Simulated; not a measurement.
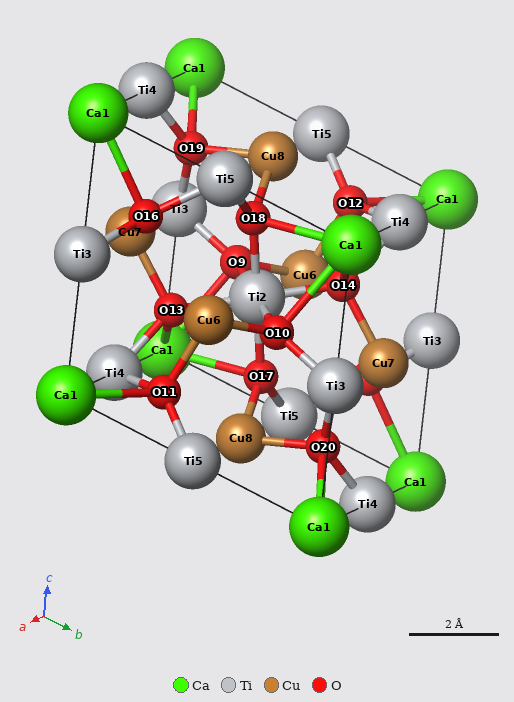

The input geometry (ball-and-stick view of the cell of the calculation, seen slightly off an axis; atoms are numbered from 1 in the order of the input).

Run report: CaTi4Cu3O12, geometry relaxation (part 1 of 2)

CaTi4Cu3O12 (Im-3, 20 atoms in the cell), computed with DFT PBE+U, scalar-relativistic, plane waves, PAW, Ueff = 4 eV on Cu d, spin-polarised.

The structure derives from an entry of the Crystallography Open Database. Figures and captions count atoms from 1; the log counts them from 0 in places.

## The program's output
```
Warning: output.stress: scf.convergence.dr2_threshold = 1e-7 eV (the SCF's general default) is looser than the 2e-9 eV advised for a printed stress (1e-10 eV for each atom of the cell: 20). What an SCF threshold leaves in a stress goes as its square root, and in the free energy as the threshold itself, and one threshold admits the most on a small cell: of the crystals measured, under no hybrid functional and no lock of the moments, on runs that ended without the residual-converged pass, on stresses that held no estimate of that error, the worst erred by over 100 MPa in a component at 1e-7 eV an atom and by under 5 at 1e-10. Every solve of this run answers to scf.convergence.dr2_threshold, and the tensor of one is reported: a single SCF on the reported geometry and on this run's grids (its basis.xc_grid and basis.ecutrho_ratio typed), with scf.convergence.dr2_threshold at 2e-9 eV or tighter, prints it and tightens no other solve. Else set scf.convergence.dr2_threshold to 2e-9 eV or tighter. The threshold is an SCF's pass mark: one that does not reach it within its budget of iterations ends unconverged, or closes short of it on a stop that the run arms, and scf.convergence.dr2_threshold's page says what that costs each kind of run
Ca: projections on atomic orbitals take those of the free atom [Ne] 3s2 3p6 4s2, of charge +0.00 (hamiltonian.pseudopotentials.projection_atoms); the dataset's partial waves leave at most 2.9e-7 of an orbital's norm unspanned inside its sphere
Ti: projections on atomic orbitals take those of the free atom [Ne] 3s2 3p6 3d2 4s2, of charge +0.00 (hamiltonian.pseudopotentials.projection_atoms); the dataset's partial waves leave at most 4.1e-7 of an orbital's norm unspanned inside its sphere
Cu: projections on atomic orbitals take those of the free atom [Ne] 3s2 3p6 3d10 4s1, of charge +0.00 (hamiltonian.pseudopotentials.projection_atoms); the dataset's partial waves leave at most 2.0e-6 of an orbital's norm unspanned inside its sphere
O: projections on atomic orbitals take those of the free atom [He] 2s2 2p4, of charge +0.00 (hamiltonian.pseudopotentials.projection_atoms); the dataset's partial waves leave at most 1.9e-8 of an orbital's norm unspanned inside its sphere
hamiltonian.hubbard.sites[].starting_ns: atoms 5, 6, 7 take their starting occupation matrices from start.occupation_matrices, whose run converged (SHA-256 )
Engine: dft, x86_64-unknown-linux-gnu
Pseudopotentials: kind: paw
Pseudopotential: Ca, paw, valence charge 10, recommended cutoff 420 eV (normal), Ca.paw
Pseudopotential: Ti, paw, valence charge 12, recommended cutoff 420 eV (normal), Ti.paw
Pseudopotential: Cu, paw, valence charge 19, recommended cutoff 420 eV (normal), Cu.paw
Pseudopotential: O, paw, valence charge 6, recommended cutoff 420 eV (normal), O.paw
Functional definition: PBE
  parameter kappa = 0.804
  parameter beta = 0.06672455060314922
  exchange = pbe_x(kappa = kappa, mu = beta*pi^2/3)
  correlation = pbe_c(beta = beta)
Crystal: 20 atoms, lattice volume = 207.482 Å³
Basis set: ecut = 420 eV, 4093 PW (Γ), exchange–correlation on 90×90×90 points (8 copies of the dense FFT grid, shifted against one another)
Bands: 115, of which v1, the nominal top of the filled ones, is band 94 counted from 1 (93 counted from 0)
Symmetry: 24 space group operations
Space group: Im-3 (ITA 204), of the structure as read, at distance tolerance 5.9e-5 Å
Magnetic group: BNS 204.30 (UNI 1532), of the structure as read, at distance tolerance 5.9e-5 Å
k-points: 8 of 64
Non-local potential: Ca, projectors of the file, l = 0: 3, l = 1: 2, l = 2: 2
Non-local potential: Ti, projectors of the file, l = 0: 3, l = 1: 2, l = 2: 3, l = 3: 1
Non-local potential: Cu, projectors of the file, l = 0: 3, l = 1: 2, l = 2: 3, l = 3: 1
Non-local potential: O, projectors of the file, l = 0: 2, l = 1: 2, l = 2: 1
PAW form: soft (Blöchl's): semilocal exchange-correlation on the pseudo side does not see the compensation charge
PAW one-centre angular grid: Ca, 110 points (default); XC on 64 Gauss nodes
PAW one-centre angular grid: Ti, 590 points (default); XC on 64 Gauss nodes
PAW one-centre angular grid: Cu, 590 points (default); XC on 64 Gauss nodes
PAW one-centre angular grid: O, 110 points (default); XC on 64 Gauss nodes
Initial density: superposition of atomic densities (chi_scale 0.1, normalization cell, long waves kept (reshape's long-wave potential 0.02 eV rms))
Starting moments: Σ|m| = 2.04 μB on 3 of 20 sites
Initial wavefunctions: pseudopotential atomic-orbital guess
Functional: x = pbe(κ = 0.804, μ = 0.2195149727645171), c = pbe(β = 0.06672455060314922)
SCF iter   1: F=—  HF=-38515.116117 eV  |F-HF|=—  |Δ(HF+E_count)|=         —  Δρ=4.05e-2 (↑2.76e-2 ↓4.05e-2)  dr2=8.66e0  dr2_m=4.84e-1  M=3.000 μB ∫|m|=3.076 μB  β_m=1.00  ethr=3.10e-3  ⟨swp⟩=7.1  Hψ=6928  notcnv=0  defer=1
preconditioner: auto → Resta (q_TF=auto, 2.681 Å⁻¹)  ε∞=9.5  [insulator: Δε(μ)=0.474 eV  Ē_g=10.059 eV  σ=0.050 eV  W_gap=1.00  n_scr=78 (ndim 8)  ℏωp=29.3 eV  f_vac=0.000  D(μ)=0.00/eV (n_scr^D=0)  ε∞_Penn≈9.5]
spin=Collinear: Resta preconditioning applied to the charge; magnetization (m = ρ↑ − ρ↓) channel mixes plain (no charge-response kernel on spin).
SCF iter   2: F=—  HF=-38514.678211 eV  |F-HF|=—  |Δ(HF+E_count)|=   4.38e-1  Δρ=2.28e-2 (↑2.23e-2 ↓2.28e-2)  dr2=4.69e0  dr2_m=2.36e-3  M=3.000 μB ∫|m|=3.158 μB  β_m=1.00  ethr=3.10e-3  ⟨swp⟩=2.0  Hψ=2234  notcnv=0  defer=238
SCF iter   3: F=—  HF=-38514.232063 eV  |F-HF|=—  |Δ(HF+E_count)|=   4.46e-1  Δρ=7.55e-3 (↑6.70e-3 ↓7.55e-3)  dr2=3.84e-1  dr2_m=1.13e-2  M=3.000 μB ∫|m|=3.174 μB  β_m=0.30  ethr=2.51e-3  ⟨swp⟩=2.9  Hψ=3031  notcnv=0  defer=238
SCF iter   4: F=—  HF=-38514.262545 eV  |F-HF|=—  |Δ(HF+E_count)|=   3.05e-2  Δρ=4.63e-3 (↑4.63e-3 ↓4.31e-3)  dr2=1.00e-1  dr2_m=3.94e-3  M=3.000 μB ∫|m|=3.176 μB  β_m=1.00  ethr=2.05e-4  ⟨swp⟩=2.2  Hψ=3464  notcnv=0  defer=226
SCF iter   5: F=—  HF=-38514.303280 eV  |F-HF|=—  |Δ(HF+E_count)|=   4.07e-2  Δρ=3.28e-3 (↑3.04e-3 ↓3.28e-3)  dr2=3.88e-2  dr2_m=7.63e-4  M=3.000 μB ∫|m|=3.181 μB  β_m=0.30  ethr=5.35e-5  ⟨swp⟩=2.4  Hψ=2533  notcnv=0  defer=226
SCF iter   6: F=—  HF=-38514.332976 eV  |F-HF|=—  |Δ(HF+E_count)|=   2.97e-2  Δρ=1.84e-3 (↑9.70e-4 ↓1.84e-3)  dr2=1.12e-2  dr2_m=8.81e-4  M=3.000 μB ∫|m|=3.179 μB  β_m=0.30  ethr=2.07e-5  ⟨swp⟩=2.0  Hψ=3221  notcnv=0  defer=226
Mixer restart at iter 6: flushing history
spin-set hold released at iteration 6 (site moments contracting): the magnetisation degrees of freedom join the quasi-Newton model from the next iteration; the mixer history was flushed
SCF iter   7: F=—  HF=-38514.344913 eV  |F-HF|=—  |Δ(HF+E_count)|=   1.19e-2  Δρ=9.33e-4 (↑7.76e-4 ↓9.33e-4)  dr2=5.46e-3  dr2_m=2.49e-4  M=3.000 μB ∫|m|=3.179 μB  β_m=0.30  ethr=5.99e-6  ⟨swp⟩=1.5  Hψ=1829  notcnv=0  defer=226
Mixer restart at iter 7: flushing history
SCF iter   8: F=—  HF=-38514.357330 eV  |F-HF|=—  |Δ(HF+E_count)|=         —  Δρ=4.41e-4 (↑4.41e-4 ↓4.06e-4)  dr2=1.70e-3  dr2_m=6.19e-5  M=3.000 μB ∫|m|=3.178 μB  β_m=0.30  ethr=2.92e-6  ⟨swp⟩=2.0  Hψ=3107  notcnv=0  defer=226
SCF iter   9: F=—  HF=-38514.357777 eV  |F-HF|=—  |Δ(HF+E_count)|=   4.47e-4  Δρ=3.08e-4 (↑3.08e-4 ↓2.77e-4)  dr2=1.08e-3  dr2_m=4.28e-5  M=3.000 μB ∫|m|=3.179 μB  β_m=0.65  ethr=9.10e-7  ⟨swp⟩=1.0  Hψ=1833  notcnv=0  defer=226
SCF iter  10: F=—  HF=-38514.358207 eV  |F-HF|=—  |Δ(HF+E_count)|=   4.30e-4  Δρ=3.05e-4 (↑2.57e-4 ↓3.05e-4)  dr2=5.20e-4  dr2_m=9.80e-6  M=3.000 μB ∫|m|=3.179 μB  β_m=0.59  ethr=5.78e-7  ⟨swp⟩=2.0  Hψ=3008  notcnv=0  defer=226
SCF iter  11: F=—  HF=-38514.358141 eV  |F-HF|=—  |Δ(HF+E_count)|=   6.60e-5  Δρ=1.87e-4 (↑7.52e-5 ↓1.87e-4)  dr2=1.56e-4  dr2_m=7.53e-6  M=3.000 μB ∫|m|=3.179 μB  β_m=0.69  ethr=2.78e-7  ⟨swp⟩=2.0  Hψ=3162  notcnv=0  defer=226
SCF iter  12: F=—  HF=-38514.358126 eV  |F-HF|=—  |Δ(HF+E_count)|=   1.47e-5  Δρ=7.06e-5 (↑7.06e-5 ↓6.95e-5)  dr2=4.09e-5  dr2_m=6.78e-7  M=3.000 μB ∫|m|=3.179 μB  β_m=0.56  ethr=8.34e-8  ⟨swp⟩=2.0  Hψ=2388  notcnv=0  defer=226
SCF iter  13: F=—  HF=-38514.358120 eV  |F-HF|=—  |Δ(HF+E_count)|=   6.31e-6  Δρ=5.06e-5 (↑1.24e-5 ↓5.06e-5)  dr2=4.35e-6  dr2_m=1.07e-6  M=3.000 μB ∫|m|=3.179 μB  β_m=0.78  ethr=2.19e-8  ⟨swp⟩=2.0  Hψ=2342  notcnv=0  defer=226
SCF iter  14: F=—  HF=-38514.358122 eV  |F-HF|=—  |Δ(HF+E_count)|=   2.11e-6  Δρ=3.84e-5 (↑8.98e-6 ↓3.84e-5)  dr2=3.19e-6  dr2_m=4.67e-7  M=3.000 μB ∫|m|=3.179 μB  β_m=0.89  ethr=1.34e-9  ⟨swp⟩=9.8  Hψ=7527  notcnv=0
SCF iter  15: F=-38514.358122 eV  HF=-38514.358122 eV  |F-HF|=6.25e-9  |Δ(HF+E_count)|=   3.63e-7  Δρ=3.59e-6 (↑1.80e-6 ↓3.59e-6)  dr2=3.28e-8  dr2_m=4.10e-9  M=3.000 μB ∫|m|=3.179 μB  ethr=1.34e-9  ⟨swp⟩=4.2  Hψ=5790  notcnv=0
SCF 1 converged in 15 iterations: F = -38514.358122 eV  dr2 = 3.28e-8
  greatest PAW one-centre occupation: 1.000 electrons in one spin orbital (limit 2), on the Cu atom at site 7 (counted from 0), in its partial waves of l = 0
relax step   1: F+E_penalty+E_count = -38514.35812160 eV  Δ(F+E_penalty+E_count) = +0.000e0 eV  max|allowed force component| = 2.396e-2 eV/Å  Δτ_max = 0.0000 Å  (15 SCF iters, dr2 threshold 2.50e-6 eV, accepted)
Initial density: handed on by an earlier stage of this run
Starting moments: Σ|m| = 2.04 μB on 3 of 20 sites; this step starts from the density that it was given
Initial wavefunctions: those handed on with the density
iter 1 solved again at ethr=4.69e-9 eV; its pass at ethr=3.10e-3 eV (dr2=8.77e-6 eV) is discarded
SCF iter   1: F=—  HF=-38514.358356 eV  |F-HF|=—  |Δ(HF+E_count)|=         —  Δρ=7.59e-5 (↑3.47e-5 ↓7.59e-5)  dr2=9.20e-6  dr2_m=1.66e-6  M=3.000 μB ∫|m|=3.179 μB  β_m=0.30  ethr=4.69e-9  ⟨swp⟩=2.0  Hψ=5176  notcnv=0
preconditioner: auto → Resta (q_TF=auto, 2.681 Å⁻¹)  ε∞=9.1  [insulator: Δε(μ)=0.808 eV  Ē_g=10.299 eV  σ=0.050 eV  W_gap=1.00  n_scr=78 (ndim 8)  ℏωp=29.3 eV  f_vac=0.000  D(μ)=0.00/eV (n_scr^D=0)  ε∞_Penn≈9.1]
spin=Collinear: Resta preconditioning applied to the charge; magnetization (m = ρ↑ − ρ↓) channel mixes plain (no charge-response kernel on spin).
SCF iter   2: F=—  HF=-38514.358356 eV  |F-HF|=—  |Δ(HF+E_count)|=   3.85e-7  Δρ=4.87e-5 (↑2.60e-5 ↓4.87e-5)  dr2=3.80e-6  dr2_m=8.11e-7  M=3.000 μB ∫|m|=3.179 μB  β_m=0.48  ethr=4.69e-9  ⟨swp⟩=2.3  Hψ=2299  notcnv=0
SCF iter   3: F=—  HF=-38514.358357 eV  |F-HF|=—  |Δ(HF+E_count)|=   9.49e-7  Δρ=2.71e-5 (↑1.31e-5 ↓2.71e-5)  dr2=1.55e-6  dr2_m=2.07e-7  M=3.000 μB ∫|m|=3.180 μB  β_m=0.49  ethr=2.03e-9  ⟨swp⟩=2.1  Hψ=2337  notcnv=0
SCF iter   4: F=—  HF=-38514.358357 eV  |F-HF|=—  |Δ(HF+E_count)|=   5.56e-9  Δρ=5.59e-6 (↑4.14e-6 ↓5.59e-6)  dr2=1.76e-7  dr2_m=2.72e-9  M=3.000 μB ∫|m|=3.180 μB  β_m=0.47  ethr=8.28e-10  ⟨swp⟩=2.0  Hψ=2751  notcnv=0
SCF iter   5: F=—  HF=-38514.358357 eV  |F-HF|=—  |Δ(HF+E_count)|=   1.82e-8  Δρ=3.37e-6 (↑2.30e-6 ↓3.37e-6)  dr2=3.73e-8  dr2_m=3.04e-9  M=3.000 μB ∫|m|=3.180 μB  β_m=0.72  ethr=9.42e-11  ⟨swp⟩=2.0  Hψ=2276  notcnv=0
SCF iter   6: F=—  HF=-38514.358357 eV  |F-HF|=—  |Δ(HF+E_count)|=   1.64e-9  Δρ=8.65e-7 (↑3.91e-7 ↓8.65e-7)  dr2=1.83e-9  dr2_m=2.62e-10  M=3.000 μB ∫|m|=3.180 μB  β_m=0.86  ethr=1.99e-11  ⟨swp⟩=2.0  Hψ=2403  notcnv=0
SCF iter   7: F=—  HF=-38514.358357 eV  |F-HF|=—  |Δ(HF+E_count)|=  5.17e-10  Δρ=5.24e-7 (↑2.31e-7 ↓5.24e-7)  dr2=8.41e-10  dr2_m=5.31e-11  M=3.000 μB ∫|m|=3.180 μB  β_m=0.86  ethr=1.00e-12  ⟨swp⟩=4.0  Hψ=5398  notcnv=0
Mixer restart at iter 7: flushing history
SCF iter   8: F=—  HF=-38514.358357 eV  |F-HF|=—  |Δ(HF+E_count)|=         —  Δρ=6.58e-7 (↑2.29e-7 ↓6.58e-7)  dr2=1.16e-9  dr2_m=1.07e-10  M=3.000 μB ∫|m|=3.180 μB  β_m=0.86  ethr=1.00e-12  ⟨swp⟩=1.0  Hψ=1614  notcnv=0
SCF iter   9: F=-38514.358357 eV  HF=-38514.358357 eV  |F-HF|=5.58e-9  |Δ(HF+E_count)|=   1.13e-7  Δρ=3.67e-6 (↑3.55e-7 ↓3.67e-6)  dr2=2.25e-8  dr2_m=7.34e-9  M=3.000 μB ∫|m|=3.180 μB  ethr=1.00e-12  ⟨swp⟩=2.9  Hψ=3786  notcnv=0
SCF 2 converged in 9 iterations: F = -38514.358357 eV  dr2 = 2.25e-8
relax step   2: F+E_penalty+E_count = -38514.35835733 eV  Δ(F+E_penalty+E_count) = -2.357e-4 eV  max|allowed force component| = 1.103e-2 eV/Å  Δτ_max = 0.0011 Å  (9 SCF iters, accepted)
SCF iter   1: F=—  HF=-38514.358456 eV  |F-HF|=—  |Δ(HF+E_count)|=         —  Δρ=8.81e-5 (↑4.54e-5 ↓8.81e-5)  dr2=1.66e-5  dr2_m=1.88e-6  M=3.000 μB ∫|m|=3.180 μB  β_m=0.30  ethr=5.16e-8  ⟨swp⟩=2.0  Hψ=3240  notcnv=0
preconditioner: auto → Resta (q_TF=auto, 2.681 Å⁻¹)  ε∞=9.1  [insulator: Δε(μ)=0.809 eV  Ē_g=10.301 eV  σ=0.050 eV  W_gap=1.00  n_scr=78 (ndim 8)  ℏωp=29.3 eV  f_vac=0.000  D(μ)=0.00/eV (n_scr^D=0)  ε∞_Penn≈9.1]
spin=Collinear: Resta preconditioning applied to the charge; magnetization (m = ρ↑ − ρ↓) channel mixes plain (no charge-response kernel on spin).
SCF iter   2: F=—  HF=-38514.358456 eV  |F-HF|=—  |Δ(HF+E_count)|=   1.79e-8  Δρ=5.73e-5 (↑3.31e-5 ↓5.73e-5)  dr2=6.28e-6  dr2_m=9.88e-7  M=3.000 μB ∫|m|=3.180 μB  β_m=0.49  ethr=8.88e-9  ⟨swp⟩=1.0  Hψ=2128  notcnv=0
SCF iter   3: F=—  HF=-38514.358456 eV  |F-HF|=—  |Δ(HF+E_count)|=   9.62e-7  Δρ=3.14e-5 (↑1.61e-5 ↓3.14e-5)  dr2=2.41e-6  dr2_m=2.24e-7  M=3.000 μB ∫|m|=3.180 μB  β_m=0.51  ethr=3.36e-9  ⟨swp⟩=1.9  Hψ=2059  notcnv=0
SCF iter   4: F=—  HF=-38514.358456 eV  |F-HF|=—  |Δ(HF+E_count)|=   2.00e-8  Δρ=7.33e-6 (↑5.85e-6 ↓7.33e-6)  dr2=2.57e-7  dr2_m=3.68e-9  M=3.000 μB ∫|m|=3.180 μB  β_m=0.46  ethr=1.29e-9  ⟨swp⟩=2.0  Hψ=2733  notcnv=0
SCF iter   5: F=—  HF=-38514.358456 eV  |F-HF|=—  |Δ(HF+E_count)|=   3.62e-8  Δρ=4.65e-6 (↑2.93e-6 ↓4.65e-6)  dr2=3.42e-8  dr2_m=7.80e-9  M=3.000 μB ∫|m|=3.180 μB  β_m=0.72  ethr=1.37e-10  ⟨swp⟩=2.0  Hψ=2389  notcnv=0
SCF iter   6: F=—  HF=-38514.358456 eV  |F-HF|=—  |Δ(HF+E_count)|=   1.62e-8  Δρ=6.21e-7 (↑5.68e-7 ↓6.21e-7)  dr2=2.19e-9  dr2_m=1.47e-10  M=3.000 μB ∫|m|=3.180 μB  β_m=0.74  ethr=1.83e-11  ⟨swp⟩=2.0  Hψ=2396  notcnv=0
SCF iter   7: F=—  HF=-38514.358456 eV  |F-HF|=—  |Δ(HF+E_count)|=  6.69e-10  Δρ=3.72e-7 (↑1.92e-7 ↓3.72e-7)  dr2=3.13e-10  dr2_m=4.09e-11  M=3.000 μB ∫|m|=3.180 μB  β_m=0.74  ethr=1.17e-12  ⟨swp⟩=4.0  Hψ=5445  notcnv=0
Mixer restart at iter 7: flushing history
SCF iter   8: F=—  HF=-38514.358456 eV  |F-HF|=—  |Δ(HF+E_count)|=         —  Δρ=4.26e-7 (↑2.00e-7 ↓4.26e-7)  dr2=4.07e-10  dr2_m=5.03e-11  M=3.000 μB ∫|m|=3.180 μB  β_m=0.74  ethr=1.00e-12  ⟨swp⟩=1.0  Hψ=1614  notcnv=0
SCF iter   9: F=-38514.358457 eV  HF=-38514.358457 eV  |F-HF|=5.46e-9  |Δ(HF+E_count)|=   1.42e-7  Δρ=2.85e-6 (↑2.27e-7 ↓2.85e-6)  dr2=1.51e-8  dr2_m=3.77e-9  M=3.000 μB ∫|m|=3.180 μB  ethr=1.00e-12  ⟨swp⟩=2.6  Hψ=3519  notcnv=0
SCF 3 converged in 9 iterations: F = -38514.358457 eV  dr2 = 1.51e-8
relax step   3: F+E_penalty+E_count = -38514.35845660 eV  Δ(F+E_penalty+E_count) = -9.926e-5 eV  max|allowed force component| = 3.104e-4 eV/Å  Δτ_max = 0.0011 Å  (9 SCF iters, accepted)
```

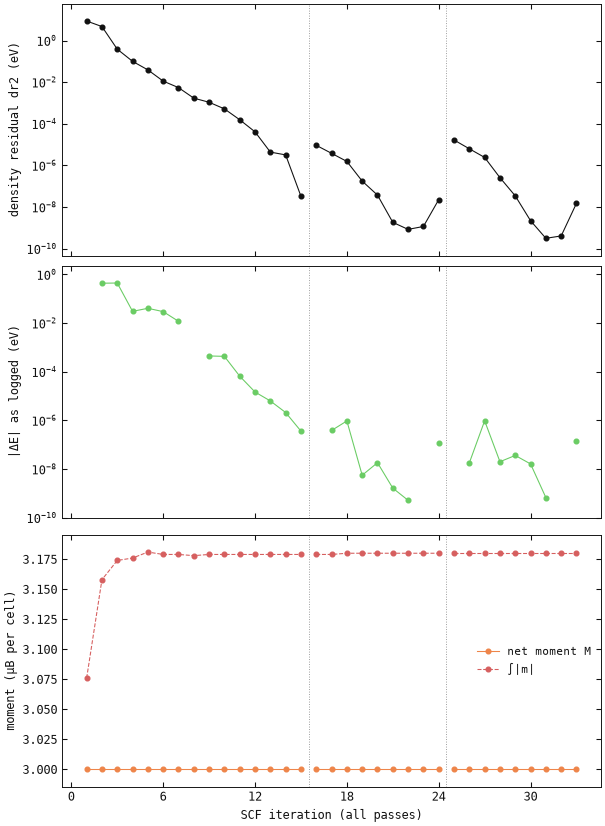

Convergence of the self-consistent field: density residual dr2, size of the energy change and magnetic moment against the SCF iteration. The dotted lines part the SCF passes of the relaxation: geometry steps, rejected trials and re-solves on a re-selected basis. The passes take 15, 9 and 9 iterations. The net moment stays at 3.0 μB per cell.

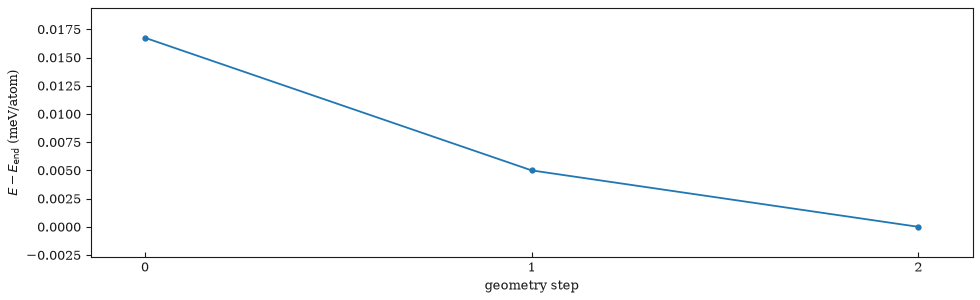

Progress of the relaxation, step by step (the first geometry is step 0 here and step 1 in the log). The atoms keep their places (all moves are under 0.005 Å). The lattice vectors keep their values. The space group stays Im-3 (No. 204). Over 2 geometry steps the energy falls by next to nothing (0.0 meV per atom). Largest force component: 0.024 eV/Å at the start, 0.00031 eV/Å at the end.

```
SCF converged after 9 iterations
Magnetization: 3.0000 μB (95.0000 up, 92.0000 down)
Absolute magnetization: 3.1386 μB (∫|ρ↑−ρ↓|, with the PAW one-centre terms)
Spin contamination: 0.0074 ħ² per cell (⟨S²⟩ above its minimum at these occupations)
Per-site moments (μB) at R_I (Å): [(-0.0001049847786646959, 1.0793240098704737), (0.03228546806505809, 0.8153985389154631), (0.03228546806505765, 0.815398538915463), (0.03228546806505774, 0.8153985389154632), (0.03228546806505765, 0.8153985389154632), (0.6180994659317738, 0.8215840902914362), (0.6180994659317731, 0.8215840902914364), (0.6180994659317735, 0.8215840902914364), (0.0713123300777046, 0.815398538915463), (0.0713123300777047, 0.8153985389154631), (0.0713123300777047, 0.8153985389154632), (0.07131233007770461, 0.8153985389154632), (0.07131233007770459, 0.8153985389154632), (0.07131233007770485, 0.8153985389154631), (0.07131233007770457, 0.8153985389154632), (0.0713123300777046, 0.8153985389154632), (0.07131233007770443, 0.8153985389154632), (0.07131233007770449, 0.8153985389154632), (0.0713123300777046, 0.8153985389154632), (0.07131233007770474, 0.8153985389154632)]
Free energy (F): -38514.358457 eV
Harris-Foulkes:  -38514.358457 eV  (|F-HF|=5.46e-9)
Internal energy: -38514.358457 eV  (E = F + TS)
E sigma→0 (E₀):  -38514.358457 eV
Fermi energy:    10.596677 eV
--- Per-component energies (eV) ---
  E_band       = -2173.583554
  E_kinetic    = 4356.318994
  E_local      = -22194.962082  (includes V_loc(G=0)·N_el)
  E_nonlocal   = 1820.360773
  E_hartree    = 9268.879994
  E_xc         = -1682.561114
  E_vxc        = -2137.450496  (∫ρ·V_xc dr)
  E_hubbard    = 1.835707  (on-site DFT+U / exact-exchange correction)
  E_vhub       = -52.407236  (the Hubbard potential's part of the band-sum identity)
  E_paw        = -11917.930226  (= ΣΔE_a)
  E_vpaw       = -2503.218569  (= ΣTr[D̂ρ^β])
  E_aug_tail   = 0.031183  (compensation charges beyond the density's cutoff)
  E_ewald      = -18166.331685
  E_smearing   = -0.000000  (= −TS)
  E_closure    = -0.000000  (closes the sum)
  Σ components = -38514.358457   (vs F -38514.358457, Δ=0.00e0)
```

Run time: the PBE+U relaxation behind this (20 atoms in its input) took 31 s of wall time on 8 threads of Intel Xeon Platinum 8259CL (Skylake/Cascade Lake), with a peak memory of 1.4 GiB. The command was `dft run input.yaml --threads 8 --pin off --max-ram 22528MiB --backend cpu --events-out ev --progress --plain --runs-dir out`. The host was shared, so the time is rough. The program was a development build.
